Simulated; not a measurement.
**Run report: CH6FNSn, molecular dynamics**

- system: CH6FNSn, SMILES [CH3][SnH]([NH2])[F]
- method: RKS revPBE/def2-SVP

The geometry comes from this level: PBE0-D4/def2-TZVP. Figures and captions count atoms from 1; the log counts them from 0 in places.

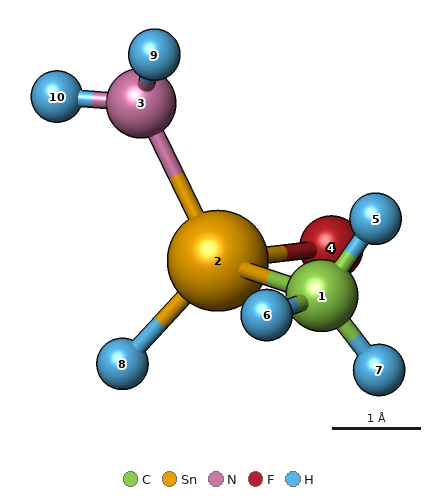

Figure 1. The input geometry (ball-and-stick view, seen at a tilt; atoms are numbered from 1 in the order of the input). Sticks mark near contacts.

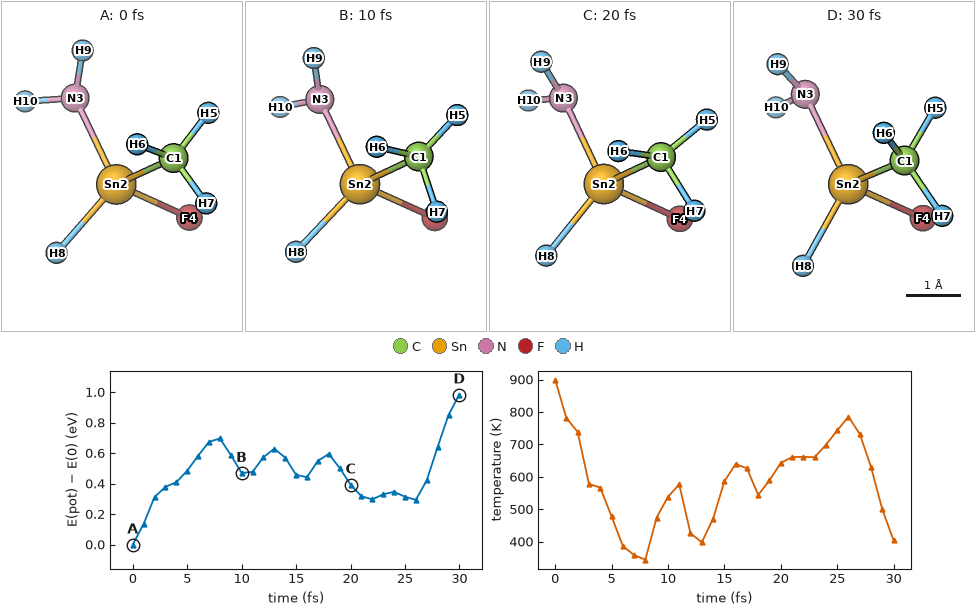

Figure 2. Frames of the molecular dynamics (ball-and-stick, seen at a tilt) above the curves, on which the letters mark them. The trajectory kept here has 31 frames over 30 fs. The temperature starts at 900 K, ranges from 345 to 900 K and averages 631 K over the second half. The potential energy ends 0.984 eV above its first value. After an unweighted best fit of the last frame on the first, the root-mean-square displacement is 0.38 Å, and H10 has moved furthest (0.70 Å).

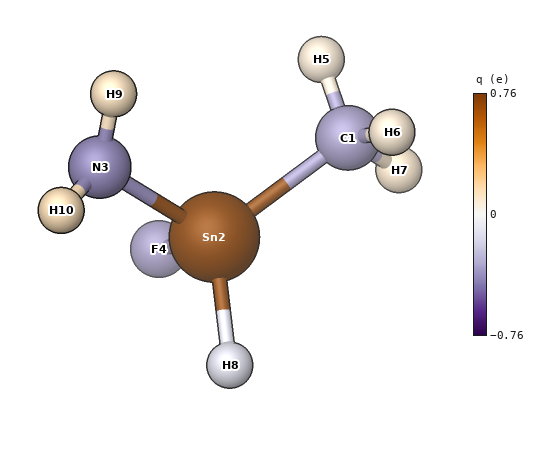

Figure 3. Mulliken charges, as the colour of each atom (ball-and-stick view, seen at a tilt; atoms are numbered from 1 in the order of the input). By element: C −0.35, Sn +0.72, N −0.40, F −0.40 and H −0.11 to +0.14 e.

These pictures come from the run below.

### The input
```yaml
crystal:
  periodic: [false, false, false]
  atoms:
    - {symbol: C, position_ang: [-1.023269, 1.186913, 0.305621]}
    - {symbol: Sn, position_ang: [-0.012580, -0.424079, -0.632751]}
    - {symbol: N, position_ang: [1.522154, -1.085230, 0.465770]}
    - {symbol: F, position_ang: [-1.308591, -1.855366, -0.593429]}
    - {symbol: H, position_ang: [-1.191482, 0.935387, 1.352858]}
    - {symbol: H, position_ang: [-0.432425, 2.100720, 0.242845]}
    - {symbol: H, position_ang: [-1.985321, 1.342460, -0.181289]}
    - {symbol: H, position_ang: [0.413327, -0.329323, -2.280273]}
    - {symbol: H, position_ang: [1.719677, -0.610708, 1.333160]}
    - {symbol: H, position_ang: [2.381606, -1.311974, -0.009711]}
basis:
  gaussian: {orbitals: def2-SVP}
hamiltonian: {xc: {name: revPBE}}
md: {timestep: 1 fs, n_steps: 30, ensemble: nvt_langevin, temperature: 1000, initial_velocities: maxwell_boltzmann, friction: 0.01, seed: 823}
```

Run as:
```bash
dft run in.yaml --threads 4 --pin off --events-out ev --progress --plain --max-ram 10444MiB
```

### Output
```
Functional definition: revPBE
  name "revPBE"
  cite "Zhang & Yang, Phys. Rev. Lett. 80, 890 (1998) doi:10.1103/PhysRevLett.80.890"
  cite "Perdew, Burke & Ernzerhof, Phys. Rev. Lett. 77, 3865 (1996) doi:10.1103/PhysRevLett.77.3865"
  parameter kappa = 1.245
  parameter beta = 0.06672455060314922
  exchange = pbe_x(kappa = kappa, mu = beta*pi^2/3)
  correlation = pbe_c(beta = beta)
1117 factors; their error is unknown
mean field evaluation 1: about -11153.2614 eV, gradient 8.6e1 eV
mean field evaluation 2: about -11096.9170 eV, gradient 1.6e2 eV
mean field evaluation 4: about -11168.3450 eV, gradient 1.6e1 eV
mean field evaluation 8: about -11168.9945 eV, gradient 9.3e-2 eV
mean field evaluation 16: about -11168.9559 eV, gradient 2.0e-5 eV
mean field -11168.95588009 eV, -410.4515580032 hartree, gradient 2.0e-5 eV, S^2 0.000000; 0 other end points of the search recorded, 0 dependent functions left out
the calculation of the forces begins
reference -11168.95593224 eV, -410.4515599196 hartree; 25, 25 occupied and 73, 73 virtual orbitals, 1117 factors
md step     0: t =     0.00 fs  T =   900.0 K  F+E_penalty+E_count = -11168.95588009 eV  E_kin = 1.163340 eV  (27 SCF iters)
these checks for a lower state are left out or cut short: starts, cluster_reference, orbital_swaps, neighbouring_geometries, increment
1117 factors; their error is unknown
mean field -11168.81967906 eV, -410.4465527074 hartree, gradient 2.1e-5 eV, S^2 0.000000; 0 other end points of the search recorded, 0 dependent functions left out
the calculation of the forces begins
reference -11168.81973133 eV, -410.4465546285 hartree; 25, 25 occupied and 73, 73 virtual orbitals, 1117 factors
md step     1: t =     1.00 fs  T =   781.2 K  F+E_penalty+E_count = -11168.81967906 eV  E_kin = 1.009723 eV  (28 SCF iters)
[... from here on the SCF iterations and repeated set-up lines of each step are left out, up to the last step ...]
md step     2: t =     2.00 fs  T =   738.3 K  F+E_penalty+E_count = -11168.64395392 eV  E_kin = 0.954386 eV  (29 SCF iters)
md step     3: t =     3.00 fs  T =   578.0 K  F+E_penalty+E_count = -11168.57730017 eV  E_kin = 0.747060 eV  (29 SCF iters)
md step     4: t =     4.00 fs  T =   566.6 K  F+E_penalty+E_count = -11168.54691397 eV  E_kin = 0.732403 eV  (29 SCF iters)
md step     5: t =     5.00 fs  T =   478.4 K  F+E_penalty+E_count = -11168.47149129 eV  E_kin = 0.618388 eV  (29 SCF iters)
md step     6: t =     6.00 fs  T =   386.9 K  F+E_penalty+E_count = -11168.37335984 eV  E_kin = 0.500121 eV  (29 SCF iters)
md step     7: t =     7.00 fs  T =   358.4 K  F+E_penalty+E_count = -11168.28236607 eV  E_kin = 0.463239 eV  (29 SCF iters)
md step     8: t =     8.00 fs  T =   344.7 K  F+E_penalty+E_count = -11168.25991576 eV  E_kin = 0.445582 eV  (29 SCF iters)
md step     9: t =     9.00 fs  T =   474.5 K  F+E_penalty+E_count = -11168.36817653 eV  E_kin = 0.613285 eV  (29 SCF iters)
md step    10: t =    10.00 fs  T =   537.9 K  F+E_penalty+E_count = -11168.48662329 eV  E_kin = 0.695289 eV  (29 SCF iters)
md step    11: t =    11.00 fs  T =   576.7 K  F+E_penalty+E_count = -11168.47930420 eV  E_kin = 0.745503 eV  (28 SCF iters)
md step    12: t =    12.00 fs  T =   426.0 K  F+E_penalty+E_count = -11168.38291131 eV  E_kin = 0.550647 eV  (28 SCF iters)
md step    13: t =    13.00 fs  T =   397.9 K  F+E_penalty+E_count = -11168.32728503 eV  E_kin = 0.514348 eV  (28 SCF iters)
md step    14: t =    14.00 fs  T =   470.2 K  F+E_penalty+E_count = -11168.38562443 eV  E_kin = 0.607778 eV  (29 SCF iters)
md step    15: t =    15.00 fs  T =   585.7 K  F+E_penalty+E_count = -11168.49852649 eV  E_kin = 0.757023 eV  (28 SCF iters)
md step    16: t =    16.00 fs  T =   639.2 K  F+E_penalty+E_count = -11168.51414949 eV  E_kin = 0.826272 eV  (29 SCF iters)
md step    17: t =    17.00 fs  T =   626.1 K  F+E_penalty+E_count = -11168.40710609 eV  E_kin = 0.809337 eV  (29 SCF iters)
md step    18: t =    18.00 fs  T =   544.2 K  F+E_penalty+E_count = -11168.36139781 eV  E_kin = 0.703433 eV  (29 SCF iters)
md step    19: t =    19.00 fs  T =   588.8 K  F+E_penalty+E_count = -11168.45337091 eV  E_kin = 0.761120 eV  (29 SCF iters)
md step    20: t =    20.00 fs  T =   642.8 K  F+E_penalty+E_count = -11168.56261068 eV  E_kin = 0.830878 eV  (29 SCF iters)
md step    21: t =    21.00 fs  T =   660.8 K  F+E_penalty+E_count = -11168.63886764 eV  E_kin = 0.854106 eV  (29 SCF iters)
md step    22: t =    22.00 fs  T =   661.4 K  F+E_penalty+E_count = -11168.65945300 eV  E_kin = 0.854946 eV  (29 SCF iters)
md step    23: t =    23.00 fs  T =   660.3 K  F+E_penalty+E_count = -11168.62670242 eV  E_kin = 0.853489 eV  (28 SCF iters)
md step    24: t =    24.00 fs  T =   698.2 K  F+E_penalty+E_count = -11168.60966623 eV  E_kin = 0.902446 eV  (29 SCF iters)
md step    25: t =    25.00 fs  T =   742.8 K  F+E_penalty+E_count = -11168.64208941 eV  E_kin = 0.960122 eV  (29 SCF iters)
md step    26: t =    26.00 fs  T =   785.2 K  F+E_penalty+E_count = -11168.66285218 eV  E_kin = 1.014916 eV  (29 SCF iters)
md step    27: t =    27.00 fs  T =   732.3 K  F+E_penalty+E_count = -11168.53483605 eV  E_kin = 0.946628 eV  (29 SCF iters)
md step    28: t =    28.00 fs  T =   630.4 K  F+E_penalty+E_count = -11168.31621206 eV  E_kin = 0.814825 eV  (29 SCF iters)
md step    29: t =    29.00 fs  T =   499.3 K  F+E_penalty+E_count = -11168.10630054 eV  E_kin = 0.645456 eV  (29 SCF iters)
these checks for a lower state are left out or cut short: starts, cluster_reference, orbital_swaps, neighbouring_geometries, increment
1117 factors; their error is unknown
mean field -11167.97174200 eV, -410.4153915955 hartree, gradient 1.2e-5 eV, S^2 0.000000; 0 other end points of the search recorded, 0 dependent functions left out
the calculation of the forces begins
reference -11167.97179405 eV, -410.4153935082 hartree; 25, 25 occupied and 73, 73 virtual orbitals, 1117 factors
1117 factors; their error is unknown
mean field evaluation 256: about -11168.0047 eV, gradient 1.5e0 eV
mean field -11167.97174200 eV, -410.4153915955 hartree, gradient 1.2e-5 eV, S^2 0.000000; 1 other end points of the search recorded, 0 dependent functions left out
the calculation of the forces begins
reference -11167.97179405 eV, -410.4153935082 hartree; 25, 25 occupied and 73, 73 virtual orbitals, 1117 factors
md step    30: t =    30.00 fs  T =   404.2 K  F+E_penalty+E_count = -11167.97174200 eV  E_kin = 0.522407 eV  (29 SCF iters)
Total energy: -11167.97179405 eV, -410.4153935082 hartree
Atom 0 at    -1.034649     1.292767     0.298688 Å, force    -1.582489     0.204055     2.442351 eV/Å
Atom 1 at    -0.037608    -0.364264    -0.608573 Å, force     0.435003    -1.124541    -0.611239 eV/Å
Atom 2 at     1.660382    -1.128107     0.455441 Å, force    -1.269887    -0.230508    -0.589841 eV/Å
Atom 3 at    -1.317136    -1.931877    -0.458511 Å, force     0.598265     0.823678     0.038989 eV/Å
Atom 4 at    -0.968521     0.883625     1.445798 Å, force    -1.124415     0.585836    -2.152613 eV/Å
Atom 5 at    -0.615594     2.354143     0.551603 Å, force    -0.530592    -1.344097    -1.352735 eV/Å
Atom 6 at    -2.169992     1.226590    -0.249472 Å, force     2.802628     0.495721     1.888863 eV/Å
Atom 7 at    -0.113553    -0.083386    -2.359588 Å, force     0.293203    -0.251744     0.226166 eV/Å
Atom 8 at     2.263579    -0.336659     0.685130 Å, force     0.552504    -0.028356    -0.112484 eV/Å
Atom 9 at     2.158521    -1.911089    -0.028864 Å, force    -0.174220     0.869956     0.222543 eV/Å
Dipole moment:     0.494546     0.593127    -0.014791 e Å
```

### Trajectory as extended XYZ (Å, eV, eV/Å), 10 of the 31 frames kept, from step=0 to step=30
```
10
Properties=species:S:1:pos:R:3:forces:R:3 step=0 time_fs=0.0 energy=-11168.95588 temperature=900.0
C    -1.0233    1.1869    0.3056    0.0243   0.0642  -0.0109
Sn   -0.0126   -0.4241   -0.6328    0.2370   0.6014  -0.4052
N     1.5222   -1.0852    0.4658   -0.0123  -0.4437   0.2184
F    -1.3086   -1.8554   -0.5934   -0.7969  -0.9003   0.0132
H    -1.1915    0.9354    1.3529   -0.0921  -0.1291   0.5700
H    -0.4324    2.1007    0.2428    0.3044   0.5091  -0.0272
H    -1.9853    1.3425   -0.1813   -0.5296   0.0967  -0.2543
H     0.4133   -0.3293   -2.2803    0.1200   0.0489  -0.3837
H     1.7197   -0.6107    1.3332    0.1399   0.3200   0.6041
H     2.3816   -1.3120   -0.0097    0.6053  -0.1672  -0.3242
10
Properties=species:S:1:pos:R:3:forces:R:3 step=3 time_fs=3.0 energy=-11168.57730 temperature=578.0
C    -1.0231    1.1626    0.3244    1.6768   1.0959   0.0905
Sn   -0.0122   -0.4234   -0.6307   -0.1980   0.4513  -0.4725
N     1.5063   -1.0668    0.4430    3.0031  -1.4374  -0.5510
F    -1.3111   -1.8603   -0.5810   -0.7022  -0.8068  -0.0709
H    -1.1944    1.1988    1.3853   -0.6514  -0.9805   1.1018
H    -0.3956    2.0724    0.2797    0.1950   0.2338  -0.7224
H    -1.8842    1.3138   -0.2735   -1.6562   0.4597  -0.5890
H     0.4381   -0.3362   -2.2827   -0.0431   0.1055  -0.2567
H     1.7539   -0.5300    1.2769    0.2663  -0.0625   0.0096
H     2.3859   -1.4303   -0.1029   -1.8904   0.9412   1.4606
10
Properties=species:S:1:pos:R:3:forces:R:3 step=7 time_fs=7.0 energy=-11168.28237 temperature=358.4
C    -1.0100    1.1452    0.3427   -0.7252   3.5410   0.5336
Sn   -0.0122   -0.4205   -0.6300   -0.5109  -0.2593  -0.7313
N     1.5183   -1.0676    0.4155   -0.2658   0.7095   1.9986
F    -1.3241   -1.8726   -0.5580   -0.3562  -0.4452  -0.1518
H    -1.2572    1.3740    1.4824   -0.0488  -1.4907  -1.9110
H    -0.3233    2.0752    0.2410   -0.6163  -0.8988  -0.5037
H    -1.8942    1.3440   -0.4046    0.9513  -0.0334   1.5939
H     0.4485   -0.3321   -2.3162   -0.2577   0.1382   0.1422
H     1.8070   -0.4183    1.1716    0.2844  -0.6803  -0.4886
H     2.2296   -1.5378   -0.0830    1.5452  -0.5812  -0.4819
10
Properties=species:S:1:pos:R:3:forces:R:3 step=10 time_fs=10.0 energy=-11168.48662 temperature=537.9
C    -1.0002    1.1528    0.3622   -0.3339   2.7499  -1.8519
Sn   -0.0122   -0.4125   -0.6309   -0.9390  -0.6167  -0.5648
N     1.5202   -1.0665    0.4101    0.3262  -0.8866   0.3644
F    -1.3359   -1.8837   -0.5410    0.0062  -0.0725  -0.1983
H    -1.3106    1.3713    1.3909   -0.2466  -0.9790   0.4105
H    -0.3528    2.0615    0.1618    0.0015  -0.4004   0.0161
H    -1.8343    1.3914   -0.3885    0.2757  -0.2940   1.0622
H     0.4390   -0.3001   -2.3133   -0.2852   0.1334   0.0707
H     1.8825   -0.3830    1.0492    0.7294   0.3151   0.6082
H     2.2074   -1.6401   -0.0697    0.4657   0.0509   0.0828
10
Properties=species:S:1:pos:R:3:forces:R:3 step=13 time_fs=13.0 energy=-11168.32728 temperature=397.9
C    -0.9979    1.1775    0.3666    1.4140   0.3649  -0.8967
Sn   -0.0134   -0.4040   -0.6287   -1.4608  -0.7762  -0.6351
N     1.5169   -1.0645    0.4038    2.8917  -1.8955   0.1900
F    -1.3495   -1.8964   -0.5272    0.3466   0.2757  -0.2188
H    -1.3810    1.2709    1.3545    0.0027  -0.4137   1.5831
H    -0.4059    2.0331    0.0644    1.0204   0.9462   0.5499
H    -1.7850    1.4177   -0.2722   -2.5390   0.0429  -1.5560
H     0.4284   -0.2627   -2.3094   -0.2841   0.0949   0.0108
H     1.9826   -0.3479    0.9795    0.1340  -0.3708  -0.0849
H     2.2388   -1.7477   -0.0589   -1.5254   1.7317   1.0577
10
Properties=species:S:1:pos:R:3:forces:R:3 step=17 time_fs=17.0 energy=-11168.40711 temperature=626.1
C    -0.9834    1.2184    0.3699   -2.5090   0.3898  -0.2371
Sn   -0.0204   -0.3911   -0.6243   -1.4075  -1.1936  -0.3919
N     1.5370   -1.0773    0.3980   -0.9833   1.7024   1.9544
F    -1.3581   -1.9145   -0.5145    0.6282   0.6325  -0.1981
H    -1.4366    1.0617    1.4486    1.6001   0.5619  -1.5614
H    -0.3829    2.0839    0.0045    0.0105   0.2920   1.2742
H    -1.9468    1.3985   -0.2422    0.8685  -0.4440   0.4566
H     0.3499   -0.1990   -2.3036   -0.1557   0.0387  -0.1634
H     2.0715   -0.3552    0.8784    0.0545   0.2129   0.2998
H     2.1667   -1.7159    0.0470    1.8938  -2.1926  -1.4331
10
Properties=species:S:1:pos:R:3:forces:R:3 step=20 time_fs=20.0 energy=-11168.56261 temperature=642.8
C    -0.9883    1.2482    0.3643   -2.7092   0.1451  -1.3581
Sn   -0.0251   -0.3818   -0.6211   -1.1875  -1.3148  -0.4260
N     1.5554   -1.0901    0.4058    0.9921  -0.6877   0.4126
F    -1.3594   -1.9275   -0.5102    0.7804   0.8555  -0.1394
H    -1.3538    0.9568    1.3940    1.0171   0.7524  -0.3445
H    -0.3698    2.1496    0.0800   -0.5674  -0.2629   1.0712
H    -2.0542    1.3509   -0.2073    2.2131  -0.0936   0.8200
H     0.2286   -0.1463   -2.3178   -0.0224  -0.0335  -0.1586
H     2.1412   -0.3611    0.8075    0.1059   0.3949   0.3052
H     2.2247   -1.7944    0.0401   -0.6220   0.2447  -0.1824
10
Properties=species:S:1:pos:R:3:forces:R:3 step=23 time_fs=23.0 energy=-11168.62670 temperature=660.3
C    -1.0148    1.2737    0.3529    1.2671   0.0083  -2.1039
Sn   -0.0295   -0.3742   -0.6185   -0.6523  -1.2687  -0.4475
N     1.5864   -1.1085    0.4168    1.8941  -0.7215  -0.0186
F    -1.3529   -1.9350   -0.4987    0.8088   0.9645  -0.1006
H    -1.2272    0.9273    1.3014   -0.1265  -0.4485   3.1023
H    -0.4181    2.1894    0.2267   -0.1590   0.1834   0.3155
H    -1.9717    1.2964   -0.1242   -1.0983   0.4585  -0.9441
H     0.1301   -0.1018   -2.3374    0.0580  -0.1329  -0.0067
H     2.1953   -0.3325    0.7808   -0.4517  -0.6817  -0.2912
H     2.2568   -1.8730    0.0196   -1.5402   1.6385   0.4948
10
Properties=species:S:1:pos:R:3:forces:R:3 step=27 time_fs=27.0 energy=-11168.53484 temperature=732.3
C    -1.0296    1.2974    0.3159   -0.3271  -2.0185   2.7299
Sn   -0.0349   -0.3666   -0.6147    0.0814  -1.2934  -0.2804
N     1.6334   -1.1281    0.4345   -2.3927   1.9841   0.7676
F    -1.3351   -1.9371   -0.4763    0.7249   0.9788  -0.0324
H    -1.0649    0.8871    1.4414   -0.5371   0.6849  -1.9428
H    -0.5366    2.2529    0.4679    0.2138   0.7245  -0.6819
H    -2.0341    1.2482   -0.1771    0.3255   0.5501   0.4741
H    -0.0128   -0.0906   -2.3467    0.1937  -0.1977   0.0346
H     2.2113   -0.3408    0.7220    0.4732   0.1007   0.0807
H     2.1624   -1.8485    0.0337    1.2445  -1.5134  -1.1495
10
Properties=species:S:1:pos:R:3:forces:R:3 step=30 time_fs=30.0 energy=-11167.97174 temperature=404.2
C    -1.0346    1.2928    0.2987   -1.5825   0.2041   2.4424
Sn   -0.0376   -0.3643   -0.6086    0.4350  -1.1245  -0.6112
N     1.6604   -1.1281    0.4554   -1.2699  -0.2305  -0.5898
F    -1.3171   -1.9319   -0.4585    0.5983   0.8237   0.0390
H    -0.9685    0.8836    1.4458   -1.1244   0.5858  -2.1526
H    -0.6156    2.3541    0.5516   -0.5306  -1.3441  -1.3527
H    -2.1700    1.2266   -0.2495    2.8026   0.4957   1.8889
H    -0.1136   -0.0834   -2.3596    0.2932  -0.2517   0.2262
H     2.2636   -0.3367    0.6851    0.5525  -0.0284  -0.1125
H     2.1585   -1.9111   -0.0289   -0.1742   0.8700   0.2225
```

### Results in brief

```json
{"quantity": "outcome", "value": "finished"}
{"quantity": "mean temperature over the second half", "value": "631 K"}
{"quantity": "trajectory", "value": "30 steps, 30 fs"}
{"quantity": "ensemble", "value": "nvt_langevin"}
{"quantity": "temperature in the input", "value": "1000 K"}
{"quantity": "time step", "value": "1 fs"}
{"quantity": "potential energy (last step)", "value": "−11167.9718 eV"}
{"quantity": "SCF solution under orbital rotations (last step)", "value": "stable"}
{"quantity": "largest force (length of the vector) (last step)", "value": "3.416 eV/Å"}
{"quantity": "dipole moment (last step)", "value": "3.71 D"}
{"quantity": "hardware", "value": "4 threads of Arm Neoverse V1, 23 GiB of memory available, shared host"}
{"quantity": "wall time", "value": "26 s (CPU time 96 s)"}
{"quantity": "peak memory", "value": "0.41 GiB"}
```

### Notes

So short a trajectory is not equilibrated. The logged temperature at the start can lie below the typed one, since it is counted over all degrees of freedom. The temperature stays far from the 1000 K of the thermostat over the second half: the run isn't equilibrated.
